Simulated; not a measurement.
## Single-point calculation, with input and output: C$_{2}$HBF

- system: C$_{2}$HBF, multiplicity 2
- method: UKS r2SCAN-D4/def2-TZVPP

The geometry is a minimum found at another level. The geometry comes from this level: PBE0-D4/def2-TZVP.

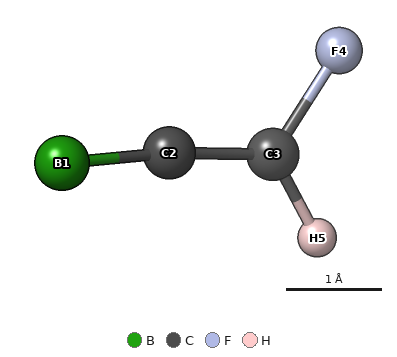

The structure (ball-and-stick view, seen at a tilt; atoms are numbered from 1 in the order of the input). Bond lengths as drawn: B–C 1.35 Å, C–C 1.31 Å, C–F 1.33 Å and C–H 1.09 Å.

Key numbers

- outcome: converged
- total energy: −5477.5672 eV
- mean-field energy: −5477.5490 eV
- dispersion energy: −0.0182 eV
- ⟨S²⟩: 0.793
- SCF solution under orbital rotations: stable
- hardware: 2 threads of Intel Xeon @ 2.50GHz, 11 GiB of memory available, shared host
- wall time: 3.6 s (CPU time 6.5 s)
- peak memory: 0.26 GiB

Input
```yaml
crystal:
  periodic: [false, false, false]
  atoms:
    - {symbol: B, position_ang: [-1.285987, -0.318733, 1.685781]}
    - {symbol: C, position_ang: [-0.500515, -0.106562, 0.606325]}
    - {symbol: C, position_ang: [0.354284, 0.056664, -0.375651]}
    - {symbol: F, position_ang: [0.014857, 0.545549, -1.563965]}
    - {symbol: H, position_ang: [1.417371, -0.176918, -0.352500]}
basis:
  gaussian: {orbitals: def2-TZVPP}
magnetization: {spin_polarized: true, initial_magnetization: 1}
hamiltonian: {xc: r2scan, dispersion: d4}
```

Run as:
```bash
dft run in.yaml --threads 2 --pin off --events-out ev --progress --plain --max-ram 4352MiB
```

The program's output
```
Functional definition: r2SCAN
  name "r2SCAN"
  cite "Furness, Kaplan, Ning, Perdew & Sun, J. Phys. Chem. Lett. 11, 8208 (2020) doi:10.1021/acs.jpclett.0c02405"
  cite "Furness, Kaplan, Ning, Perdew & Sun, J. Phys. Chem. Lett. 11, 9248 (2020) doi:10.1021/acs.jpclett.0c03077"
  parent r2scan
  parameter k0 = 0.174
  parameter k1 = 0.065
  parameter a1 = 4.9479
  exchange = r2scan_x(k0 = k0, k1 = k1, a1 = a1)
  correlation = r2scan_c
744 factors; their error is unknown
mean field evaluation 1: about -5468.5688 eV, gradient 4.4e1 eV
mean field evaluation 2: about -5441.3811 eV, gradient 7.0e1 eV
mean field evaluation 4: about -5475.8341 eV, gradient 1.7e1 eV
mean field evaluation 8: about -5477.5568 eV, gradient 7.8e-2 eV
mean field evaluation 16: about -5477.5490 eV, gradient 4.2e-4 eV
mean field -5477.54902868 eV, -201.2962139879 hartree, gradient 7.3e-5 eV, S^2 0.792993; 0 other end points of the search recorded, 0 dependent functions left out
reference -5477.54904174 eV, -201.2962144677 hartree; 14, 13 occupied and 124, 125 virtual orbitals, 744 factors
Total energy: -5477.56722678 eV, -201.2968827557 hartree
```
